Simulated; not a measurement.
## Charge state −1 of Be_Si in SiO2 (P3_121)

Wanted: the geometry of Be_Si at charge −1 in SiO2 (P3_121), and the states that it brings. We take a cell of 72 host atoms with 1 Si taken out and 1 Be put in.

Calculated with an electronic-structure code; plane-wave PAW DFT, r2SCAN; relaxation and single points of a defect supercell at fixed charge in a uniform background.

### Step 1. The structure

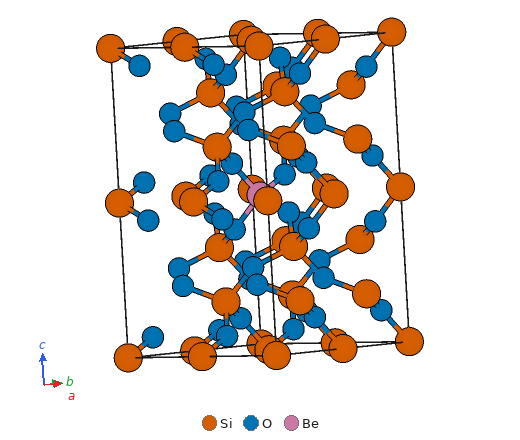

The starting structure, seen slightly off an axis (silicon orange, oxygen blue, beryllium pink). Bonds to atoms that aren't drawn are left out. Some periodic images of atoms are drawn too.

The cell holds 72 atoms: 23 Si, 48 O and 1 Be. Cell: a = 9.842 Å, b = 9.842 Å, c = 10.833 Å, α = 90.0°, β = 90.0°, γ = 120.0°. It derives from SiO2 (space group P3_121). Nearest the centre at fractional (0.266, 0.266, 0.500): Be10 at 0.00 Å, O9 at 1.61 Å, O14 at 1.61 Å, O16 at 1.62 Å, O4 at 1.62 Å, Si30 at 3.06 Å, Si38 at 3.06 Å, Si12 at 3.06 Å. The cell carries charge −1.

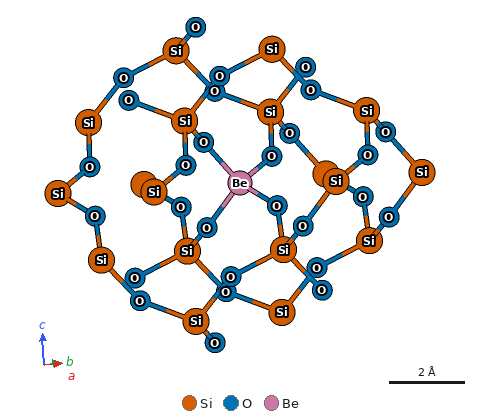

The atoms within 5 Å of the centre.

Screening for the image-charge correction: ε∞ = (2.49, 2.49, 2.52), ε0 = (4.64, 4.64, 4.86), computed on the host (DFPT, PBEsol, on the r2SCAN cell), and a cell off the functional's own equilibrium shifts the ionic part.

The cell's shortest repeat is 9.8 Å.

Spin is on, and the cell's moment is fixed at 1 μB.

### Step 2. Relaxation, r2SCAN

Random displacements of about 0.05 Å break the site symmetry at the start, so that the relaxation can reach a distorted minimum if there is one. Forces are taken at one point at (¼, ¼, ¼). The cell holds 1 electron more than the neutral one, with a uniform background that keeps it neutral on the whole. The electron count is odd, so at least one spin is unpaired; this run locks the moment at 1 μB.

Contents of qm1_M1.relax/input.yaml:

```yaml
crystal:
  lattice:
    - [9.84220413, 0.0, 0.0]
    - [-4.92110207, 8.52359881, 0.0]
    - [0.0, 0.0, 10.83306953]
  atoms:
    - { symbol: Si, position: [0.26551436, 0.26551436, 0.0] }
    - { symbol: Si, position: [0.0, 0.23448564, 0.33333333] }
    - { symbol: Si, position: [0.23448564, 0.0, 0.16666667] }
    - { symbol: O, position: [0.13451903, 0.2066065, 0.39229212] }
    - { symbol: O, position: [0.2933935, 0.42791253, 0.05895878] }
    - { symbol: O, position: [0.07208747, 0.36548097, 0.22562545] }
    - { symbol: O, position: [0.2066065, 0.13451903, 0.10770788] }
    - { symbol: O, position: [0.36548097, 0.07208747, 0.27437455] }
    - { symbol: O, position: [0.42791253, 0.2933935, 0.44104122] }
    - { symbol: Be, position: [0.26551436, 0.26551436, 0.5] }
    - { symbol: Si, position: [0.0, 0.23448564, 0.83333333] }
    - { symbol: Si, position: [0.23448564, 0.0, 0.66666667] }
    - { symbol: O, position: [0.13451903, 0.2066065, 0.89229212] }
    - { symbol: O, position: [0.2933935, 0.42791253, 0.55895878] }
    - { symbol: O, position: [0.07208747, 0.36548097, 0.72562545] }
    - { symbol: O, position: [0.2066065, 0.13451903, 0.60770788] }
    - { symbol: O, position: [0.36548097, 0.07208747, 0.77437455] }
    - { symbol: O, position: [0.42791253, 0.2933935, 0.94104122] }
    - { symbol: Si, position: [0.26551436, 0.76551436, 0.0] }
    - { symbol: Si, position: [0.0, 0.73448564, 0.33333333] }
    - { symbol: Si, position: [0.23448564, 0.5, 0.16666667] }
    - { symbol: O, position: [0.13451903, 0.7066065, 0.39229212] }
    - { symbol: O, position: [0.2933935, 0.92791253, 0.05895878] }
    - { symbol: O, position: [0.07208747, 0.86548097, 0.22562545] }
    - { symbol: O, position: [0.2066065, 0.63451903, 0.10770788] }
    - { symbol: O, position: [0.36548097, 0.57208747, 0.27437455] }
    - { symbol: O, position: [0.42791253, 0.7933935, 0.44104122] }
    - { symbol: Si, position: [0.26551436, 0.76551436, 0.5] }
    - { symbol: Si, position: [0.0, 0.73448564, 0.83333333] }
    - { symbol: Si, position: [0.23448564, 0.5, 0.66666667] }
    - { symbol: O, position: [0.13451903, 0.7066065, 0.89229212] }
    - { symbol: O, position: [0.2933935, 0.92791253, 0.55895878] }
    - { symbol: O, position: [0.07208747, 0.86548097, 0.72562545] }
    - { symbol: O, position: [0.2066065, 0.63451903, 0.60770788] }
    - { symbol: O, position: [0.36548097, 0.57208747, 0.77437455] }
    - { symbol: O, position: [0.42791253, 0.7933935, 0.94104122] }
    - { symbol: Si, position: [0.76551436, 0.26551436, 0.0] }
    - { symbol: Si, position: [0.5, 0.23448564, 0.33333333] }
    - { symbol: Si, position: [0.73448564, 0.0, 0.16666667] }
    - { symbol: O, position: [0.63451903, 0.2066065, 0.39229212] }
    - { symbol: O, position: [0.7933935, 0.42791253, 0.05895878] }
    - { symbol: O, position: [0.57208747, 0.36548097, 0.22562545] }
    - { symbol: O, position: [0.7066065, 0.13451903, 0.10770788] }
    - { symbol: O, position: [0.86548097, 0.07208747, 0.27437455] }
    - { symbol: O, position: [0.92791253, 0.2933935, 0.44104122] }
    - { symbol: Si, position: [0.76551436, 0.26551436, 0.5] }
    - { symbol: Si, position: [0.5, 0.23448564, 0.83333333] }
    - { symbol: Si, position: [0.73448564, 0.0, 0.66666667] }
    - { symbol: O, position: [0.63451903, 0.2066065, 0.89229212] }
    - { symbol: O, position: [0.7933935, 0.42791253, 0.55895878] }
    - { symbol: O, position: [0.57208747, 0.36548097, 0.72562545] }
    - { symbol: O, position: [0.7066065, 0.13451903, 0.60770788] }
    - { symbol: O, position: [0.86548097, 0.07208747, 0.77437455] }
    - { symbol: O, position: [0.92791253, 0.2933935, 0.94104122] }
    - { symbol: Si, position: [0.76551436, 0.76551436, 0.0] }
    - { symbol: Si, position: [0.5, 0.73448564, 0.33333333] }
    - { symbol: Si, position: [0.73448564, 0.5, 0.16666667] }
    - { symbol: O, position: [0.63451903, 0.7066065, 0.39229212] }
    - { symbol: O, position: [0.7933935, 0.92791253, 0.05895878] }
    - { symbol: O, position: [0.57208747, 0.86548097, 0.22562545] }
    - { symbol: O, position: [0.7066065, 0.63451903, 0.10770788] }
    - { symbol: O, position: [0.86548097, 0.57208747, 0.27437455] }
    - { symbol: O, position: [0.92791253, 0.7933935, 0.44104122] }
    - { symbol: Si, position: [0.76551436, 0.76551436, 0.5] }
    - { symbol: Si, position: [0.5, 0.73448564, 0.83333333] }
    - { symbol: Si, position: [0.73448564, 0.5, 0.66666667] }
    - { symbol: O, position: [0.63451903, 0.7066065, 0.89229212] }
    - { symbol: O, position: [0.7933935, 0.92791253, 0.55895878] }
    - { symbol: O, position: [0.57208747, 0.86548097, 0.72562545] }
    - { symbol: O, position: [0.7066065, 0.63451903, 0.60770788] }
    - { symbol: O, position: [0.86548097, 0.57208747, 0.77437455] }
    - { symbol: O, position: [0.92791253, 0.7933935, 0.94104122] }
  host:
    repeats: [2, 2, 2]
    atoms:
      - { symbol: Si, position: [0.53102872, 0.53102872, 0.0] }
      - { symbol: Si, position: [0.0, 0.46897128, 0.66666667] }
      # ... 7 more atoms of the perfect host
total_charge: -1
basis:
  ecutwfc: 500
  xc_grid: 2
hamiltonian:
  xc: r2scan
  pseudopotentials: { kind: paw, paw: { folder: soft_1 } }
kpoints:
  mp_grid: { grid: [1, 1, 1], shift: [0.25, 0.25, 0.25] }
magnetization:
  spin_polarized: true
  initial_magnetization: 1
  spin_locking: { lock_magnetization: hard }
scf:
  occupations: { method: fixed }
  max_iter: 100
output:
  forces: true
  charged_corrections:
    epsilon: [2.49, 2.49, 2.52]
    static_epsilon: [4.64, 4.64, 4.86]
    defect_position: [0.265514, 0.265514, 0.5]
relax:
  f_tol: 0.02
  max_steps: 80
  random_displacement: { amplitude: 0.05, seed: 5765 }
checkpoint:
  write: "../qm1_M1.relax.run"
  compress: false
  write_wavefunctions: true
  write_every: 100000
```

Run with:

```bash
$ dft run input.yaml --threads 4 --pin off --max-ram 15073MiB --backend cpu --events-out ev --progress --plain --runs-dir out
```

Numbers of over 12 decimals in the logs are rounded to 6 here.

What it wrote:

```text
[... repeated set-up lines and file paths are left out, and long positions are rounded to six places ...]
Warning: This run holds its total moment fixed (magnetization.spin_locking.lock_magnetization: hard) and mixes its density by anderson or broyden (scf.mixing.algorithm, typed or taken by auto). [...]
Engine: dft, aarch64-unknown-linux-gnu
Pseudopotentials: kind: paw
Pseudopotential: Si, paw, valence charge 4, recommended cutoff 500 eV (meta_gga), soft_1/Si.paw
Pseudopotential: O, paw, valence charge 6, recommended cutoff 500 eV (meta_gga), soft_1/O.paw
Pseudopotential: Be, paw, valence charge 2, recommended cutoff 500 eV (meta_gga), soft_1/Be.paw
Functional definition: r2SCAN
  parameter k0 = 0.174
  parameter k1 = 0.065
  parameter a1 = 4.9479
  exchange = r2scan_x(k0 = k0, k1 = k1, a1 = a1)
  correlation = r2scan_c
Crystal: 72 atoms, lattice volume = 908.797 Å³
Basis set: ecut = 500 eV, 23025 PW (Γ), exchange–correlation on 144×144×160 points (8 copies of the dense FFT grid, shifted against one another)
Bands: 264, of which v1, the nominal top of the filled ones, is band 192 counted from 1 (191 counted from 0)
Symmetry: 1 space group operations
k-points: 1
Non-local potential: Si, projectors of the file, l = 0: 2, l = 1: 2, l = 2: 1
Non-local potential: O, projectors of the file, l = 0: 2, l = 1: 2, l = 2: 1
Non-local potential: Be, projectors of the file, l = 0: 2, l = 1: 2, l = 2: 1
PAW form: soft (Blöchl's): semilocal exchange-correlation on the pseudo side does not see the compensation charge
PAW frozen core: Si, regenerated for the run's functional (the file was generated under x = pbe(κ = 0.804, μ = 0.219515), c = pbe(β = 0.066725))
PAW frozen core: O, regenerated for the run's functional (the file was generated under x = pbe(κ = 0.804, μ = 0.219515), c = pbe(β = 0.066725))
PAW frozen core: Be, regenerated for the run's functional (the file was generated under x = pbe(κ = 0.804, μ = 0.219515), c = pbe(β = 0.066725))
PAW one-centre angular grid: Si, 302 points (default); XC on 160 Gauss nodes
PAW one-centre angular grid: O, 302 points (default); XC on 160 Gauss nodes
PAW one-centre angular grid: Be, 302 points (default); XC on 224 Gauss nodes
Initial density: superposition of atomic densities (chi_scale 0.1, normalization cell, long waves kept (reshape's long-wave potential 0.11 eV rms))
Starting moments: Σ|m| = 1 μB on 72 of 72 sites
Initial wavefunctions: pseudopotential atomic-orbital guess
Functional: x = r2scan, c = r2scan; τ floored in thin density (d = 2e-4 eV/Å³)
SCF iter   1: F=—  HF=-42189.860321 eV  |F-HF|=—  |Δ(HF+E_count)|=         —  Δρ=6.42e-2 (↑6.30e-2 ↓6.42e-2)  dr2=1.33e2  dr2_τ=3.98e0  dr2_m=6.62e-1  M=1.000 μB ∫|m|=1.047 μB  β_m=1.20  ethr=3.10e-3  ⟨swp⟩=5.0  Hψ=1718  notcnv=0  defer=138
preconditioner: auto → Resta (q_TF=auto, 2.362 Å⁻¹)  ε∞=2.6  [insulator: Δε(μ)=0.262 eV  Ē_g=19.095 eV  n_scr=212 (ndim 8)  ℏωp=24.1 eV  f_vac=0.004  ε∞_Penn≈2.6]
spin=Collinear: Resta preconditioning applied to the charge; magnetization (m = ρ↑ − ρ↓) channel mixes plain (no charge-response kernel on spin).
SCF iter   2: F=—  HF=-42164.920417 eV  |F-HF|=—  |Δ(HF+E_count)|=    2.49e1  Δρ=3.13e-2 (↑3.13e-2 ↓3.11e-2)  dr2=3.38e1  dr2_τ=3.99e-1  dr2_m=3.48e-3  M=1.000 μB ∫|m|=1.139 μB  β_m=1.20  ethr=3.10e-3  ⟨swp⟩=3.0  Hψ=941  notcnv=0  defer=140  κ⁻¹=1.0e0(r=1)
SCF iter   3: F=—  HF=-42163.254411 eV  |F-HF|=—  |Δ(HF+E_count)|=    1.67e0  Δρ=2.11e-2 (↑1.62e-2 ↓2.11e-2)  dr2=6.88e0  dr2_τ=1.41e-1  dr2_m=3.79e-1  M=1.000 μB ∫|m|=1.228 μB  β_m=1.20  ethr=3.10e-3  ⟨swp⟩=3.0  Hψ=1027  notcnv=0  defer=139  κ⁻¹=8.2e-2(r=2)
SCF iter   4: F=—  HF=-42163.506477 eV  |F-HF|=—  |Δ(HF+E_count)|=   2.52e-1  Δρ=1.29e-2 (↑1.26e-2 ↓1.29e-2)  dr2=3.30e0  dr2_τ=5.60e-2  dr2_m=5.25e-3  M=1.000 μB ∫|m|=1.159 μB  β_m=1.20  ethr=1.80e-3  ⟨swp⟩=2.0  Hψ=844  notcnv=0  defer=140  κ⁻¹=1.8e-2(r=3)
SCF iter   5: F=—  HF=-42164.198260 eV  |F-HF|=—  |Δ(HF+E_count)|=   6.92e-1  Δρ=1.71e-2 (↑5.92e-3 ↓1.71e-2)  dr2=3.72e0  dr2_τ=8.17e-2  dr2_m=5.15e-1  M=1.000 μB ∫|m|=1.217 μB  β_m=1.20  ethr=8.60e-4  ⟨swp⟩=3.0  Hψ=690  notcnv=0  defer=141  κ⁻¹=4.0e-3(r=4)
SCF iter   6: F=—  HF=-42164.002426 eV  |F-HF|=—  |Δ(HF+E_count)|=   1.96e-1  Δρ=8.57e-3 (↑4.96e-3 ↓8.57e-3)  dr2=1.07e0  dr2_τ=2.04e-2  dr2_m=8.69e-2  M=1.000 μB ∫|m|=1.150 μB  β_m=1.20  ethr=8.60e-4  ⟨swp⟩=2.0  Hψ=837  notcnv=0  defer=141  κ⁻¹=1.7e-3(r=5)
SCF iter   7: F=—  HF=-42164.049892 eV  |F-HF|=—  |Δ(HF+E_count)|=   4.75e-2  Δρ=3.73e-3 (↑1.06e-3 ↓3.73e-3)  dr2=1.60e-1  dr2_τ=3.41e-3  dr2_m=3.07e-2  M=1.000 μB ∫|m|=1.151 μB  β_m=1.20  ethr=2.80e-4  ⟨swp⟩=2.5  Hψ=692  notcnv=0  defer=141  κ⁻¹=1.7e-4(r=6)
SCF iter   8: F=—  HF=-42164.052118 eV  |F-HF|=—  |Δ(HF+E_count)|=   2.23e-3  Δρ=9.28e-4 (↑6.93e-4 ↓9.28e-4)  dr2=1.41e-2  dr2_τ=4.09e-4  dr2_m=1.12e-3  M=1.000 μB ∫|m|=1.140 μB  β_m=1.20  ethr=4.17e-5  ⟨swp⟩=2.0  Hψ=843  notcnv=0  defer=141  κ⁻¹=1.7e-4(r=7)
SCF iter   9: F=—  HF=-42164.055676 eV  |F-HF|=—  |Δ(HF+E_count)|=   3.56e-3  Δρ=5.85e-4 (↑5.33e-4 ↓5.85e-4)  dr2=6.98e-3  dr2_τ=1.60e-4  dr2_m=6.63e-5  M=1.000 μB ∫|m|=1.140 μB  β_m=1.20  ethr=3.67e-6  ⟨swp⟩=2.0  Hψ=691  notcnv=0  defer=141  κ⁻¹=2.3e-5(r=8)
[...]
relax step   7: F+E_penalty+E_count = -42167.11632496 eV  Δ(F+E_penalty+E_count) = -1.967e-3 eV  max|allowed force component| = 3.009e-2 eV/Å  Δτ_max = 0.0227 Å  (12 SCF iters, accepted)
[...]
relax step   8: F+E_penalty+E_count = -42167.11666188 eV  Δ(F+E_penalty+E_count) = -3.369e-4 eV  max|allowed force component| = 1.195e-2 eV/Å  Δτ_max = 0.0097 Å  (11 SCF iters, accepted)
NSCF: frozen V_eff on 1 k-points
the band table was solved once a step of the walk had ended and its energy, with any forces and stress, was formed, with the checks that follow a solve (2887 applications of the Hamiltonian). They found nothing against the state; [...]
iter 1 solved again at ethr=8.11e-12 eV; its pass at ethr=3.10e-3 eV (dr2=3.11e-8 eV) is discarded
SCF iter   1: F=—  HF=-42167.116662 eV  |F-HF|=—  |Δ(HF+E_count)|=         —  Δρ=1.32e-6 (↑1.13e-6 ↓1.32e-6)  dr2=3.11e-8  dr2_τ=8.15e-10  dr2_m=1.03e-9  M=1.000 μB ∫|m|=1.141 μB  β_m=1.20  ethr=8.11e-12  ⟨swp⟩=1.0  Hψ=1468  notcnv=0
SCF iter   2: F=-42167.116662 eV  HF=-42167.116662 eV  |F-HF|=1.90e-8  |Δ(HF+E_count)|=   1.36e-8  Δρ=8.79e-7 (↑8.63e-7 ↓8.79e-7)  dr2=1.63e-8  dr2_τ=4.02e-10  dr2_m=2.34e-10  M=1.000 μB ∫|m|=1.141 μB  ethr=8.11e-12  ⟨swp⟩=3.0  Hψ=1066  notcnv=0
SCF 9 converged in 2 iterations: F = -42167.116662 eV  dr2 = 1.63e-8
NSCF: frozen V_eff on 1 k-points
the band table was solved once a step of the walk had ended and its energy, with any forces and stress, was formed, with the checks that follow a solve (1841 applications of the Hamiltonian). They found nothing against the state; [...]
SCF converged after 2 iterations
Stability not checked: this state was not tested for a lower state beside it, because the mixer in use, unlike msr1, does not test its closes by its own steps (another_mixer; see scf.mixing.algorithm and scf.lower_state_search)
Magnetization: 1.0000 μB (192.0000 up, 191.0000 down)
Absolute magnetization: 1.1411 μB (∫|ρ↑−ρ↓|, with the PAW one-centre terms)
Spin contamination: 0.0045 ħ² per cell (⟨S²⟩ above its minimum at these occupations)
Per-site moments (μB) at R_I (Å): [(-7.2979476878371116e-6, 0.664970), (-0.00113524, 0.658137), (-1.4582670781294642e-5, 0.661631), [... 69 left out ...]
Free energy (F): -42167.116662 eV
Harris-Foulkes:  -42167.116662 eV  (|F-HF|=1.90e-8)
Internal energy: -42167.116662 eV  (E = F + TS)
E sigma→0 (E₀):  -42167.116662 eV
Fermi energy:    2.841323 (↑ 2.532190, ↓ 2.841323) eV
--- Per-component energies (eV) ---
  E_band       = -1962.032215
  E_kinetic    = 9380.406137
  E_local      = -23418.696622  (includes V_loc(G=0)·N_el)
  E_nonlocal   = 2977.676798
  E_hartree    = 8590.133472
  E_xc         = -4693.768499
  E_vxc        = -6202.312340  (∫ρ·V_xc dr)
  E_paw        = -19945.241135  (= ΣΔE_a)
  E_vpaw       = -2268.180519  (= ΣTr[D̂ρ^β])
  E_aug_tail   = 0.013686  (compensation charges beyond the density's cutoff)
  E_vtau       = 388.793259  (kinetic-family band-sum trace: ∫τ·v_τ [+ j·A + Jᵃ·Aᵃ] dr)
  E_ewald      = -15054.337336
  E_core_change = -3.303162  (= ΣΔE_core)
  E_smearing   = -0.000000  (= −TS)
  E_closure    = -0.000000  (closes the sum)
  E_deformation_potential = -11.725398  (in the stress; not in F)
  Σ components = -42167.116662   (vs F -42167.116662, Δ=0.00e0)
--- Forces (eV/Å), atoms counted from 1 ---
  atom   1  Si     0.00043695     0.00191881     0.00156641
  atom   2  Si     0.01189289     0.00103757     0.00942426
  [... 1 atom left out ...]
  atom   4  O     -0.00994477     0.00171697     0.00014402
  [... 4 atoms left out ...]
  atom   9  O      0.00412982     0.00481787     0.00393074
  atom  10  Be    -0.00709448    -0.01011021    -0.00331760
  [... 1 atom left out ...]
  atom  12  Si    -0.00028773     0.00466645    -0.00898554
  [... 1 atom left out ...]
  atom  14  O      0.00466356    -0.00190604    -0.00275242
  [... 1 atom left out ...]
  atom  16  O      0.00128946    -0.00161986     0.00122804
  [... 13 atoms left out ...]
  atom  30  Si    -0.00027313     0.00257096    -0.00248155
  [... 1 atom left out ...]
  atom  32  O      0.00205907    -0.00157172    -0.00080457
  [... 5 atoms left out ...]
  atom  38  Si     0.00192035     0.00477359     0.00853879
  [... 34 atoms left out ...]
  max |Σ_I F_I| component: 3.85e-4 eV/Å
--- Charged-cell corrections in eV (Makov–Payne, q = -1.000 e, ε = [4.640, 4.640, 4.860]) ---
  F (periodic)     = -42167.116662  (uncorrected; the corrections below are reported, never added to it)
  E_corr1          = +0.447975  (monopole, q²α_M/2ε̄L, of the cell on which ε is isotropic)
  F Makov-Payne    = -42166.668687  (F + E_corr1; no measured alignment; for a localised charge, not one spread in a band: unchecked)
  no potential alignment in this run, which stands beside a crystal: run the host's input off dft write-host-input, and read the two finished runs by dft place-levels (neither reads a slab, a wire or a sheet, whose cell leaves a vacuum)
--- Band table (eV) ---
  k-point 0 ↑: bands = ["-18.4118", "-18.2586", "-18.2398", "-18.1865", [... 256 left out ...] "14.8356", "14.8853", "14.9398", "15.0002"]
  k-point 0 ↓: bands = ["-18.4100", "-18.2565", "-18.2368", "-18.1847", [... 256 left out ...] "14.8422", "14.8917", "14.9498", "15.0085"]
--- Relaxed structure (8 steps of the walk, 7 accepted, 0 SCFs on fresh bases) ---
  F+E_penalty+E_count = -42167.11666188 eV   max|allowed force component| = 1.195e-2 eV/Å
  atoms:
    - { symbol: Si, position: [0.265152, 0.264795, 0.000161] }
    - { symbol: Si, position: [0.007454, 0.232686, 0.337687] }
    [... 1 atom left out ...]
    - { symbol: O, position: [0.143129, 0.205548, 0.391069] }
    [... 4 atoms left out ...]
    - { symbol: O, position: [0.434249, 0.295266, 0.447458] }
    - { symbol: Be, position: [0.273097, 0.273047, 0.500294] }
    [... 1 atom left out ...]
    - { symbol: Si, position: [0.233125, 0.007404, 0.662706] }
    [... 1 atom left out ...]
    - { symbol: O, position: [0.295210, 0.434400, 0.552523] }
    [... 1 atom left out ...]
    - { symbol: O, position: [0.206225, 0.143274, 0.609565] }
    [... 13 atoms left out ...]
    - { symbol: Si, position: [0.236808, 0.498993, 0.661419] }
    [... 1 atom left out ...]
    - { symbol: O, position: [0.290501, 0.929738, 0.557289] }
    [... 5 atoms left out ...]
    - { symbol: Si, position: [0.498976, 0.236572, 0.338809] }
    [... 34 atoms left out ...]
```

It took 7.6 min on 4 threads of Arm Neoverse V1, shared host; peak memory 3.6 GiB.

Step by step:

```tsv
step	energy less that of the first step (eV)	largest force component (eV/Å)
1	0.0000	4.2211
2	-1.7046	2.5519
3	-2.7575	0.8633
4	-2.9964	0.4630
5	-2.9876	0.6071
6	-3.0532	0.0763
7	-3.0551	0.0301
8	-3.0555	0.0120
```

Relaxation step 5 was tried and not accepted.

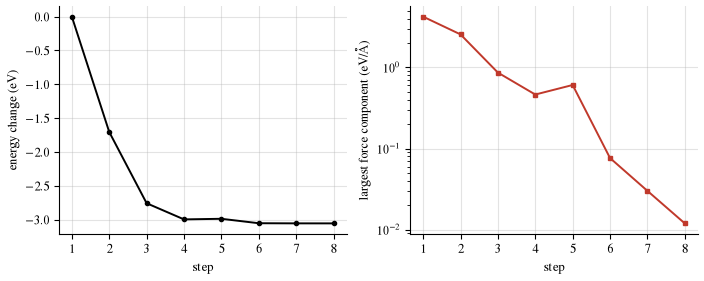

Energy and largest force along the relaxation.

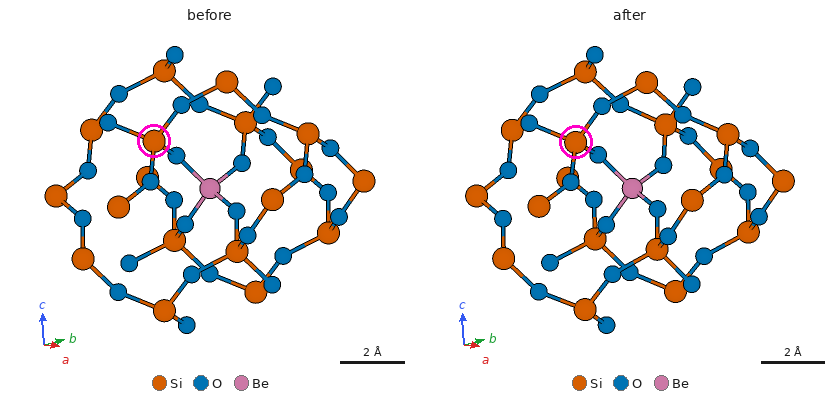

Before and after: the atoms that start within 5 Å of the centre. Si12, which moves most, is ringed if it is among them.

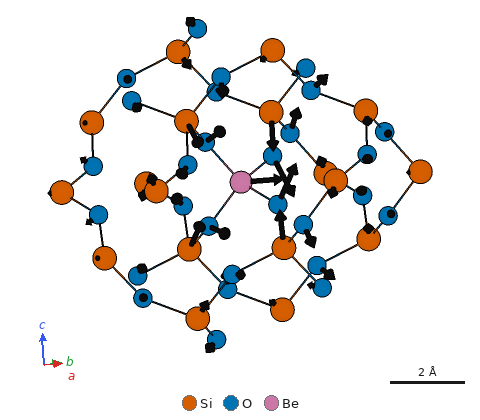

Displacements in the relaxation from the typed sites near the centre, exaggerated, the mean shift taken out; the longest in the cell stands for 0.09 Å.

The atoms that moved most (Å, from the sites as typed, ahead of the random displacement, the mean shift of all atoms taken out):

```tsv
atom	dx	dy	dz	length
Si12	-0.055	0.058	-0.045	0.092
Si2	0.077	-0.021	0.045	0.091
O14	-0.020	0.050	-0.072	0.089
O16	-0.052	0.069	0.018	0.089
O4	0.084	-0.015	-0.015	0.087
O9	0.048	0.010	0.068	0.083
Be10	0.032	0.059	0.001	0.067
Si30	0.022	-0.014	-0.059	0.064
```

The largest force component ends at 0.0119 eV/Å, within the tolerance of 0.02 eV/Å. The energy fell by 3.06 eV, counted from the randomly displaced start.

Neighbours of Be10 at the end:

```tsv
atom	distance (Å)
O14	1.595
O9	1.595
O16	1.620
O4	1.621
Si30	2.986
Si38	2.988
Si12	3.010
Si2	3.010
```

[end of part 1 of 2]

[Logs are printed without paths, hosts, clocks, repeated set-up lines and the standing remarks that a program may print on its own settings, such as how far it seeks lower states.]

[Hosts, paths, dates, database ids (printed as entryN), source tags and the programs' standing remarks are cut or masked in the printed files.]

[A defect's name tells the site on which it was built; relaxed atoms can leave that site.]

[For some hosts the program warned that the k-mesh of the response run may be too coarse for force constants and the static dielectric constant; such warnings are not shown here.]
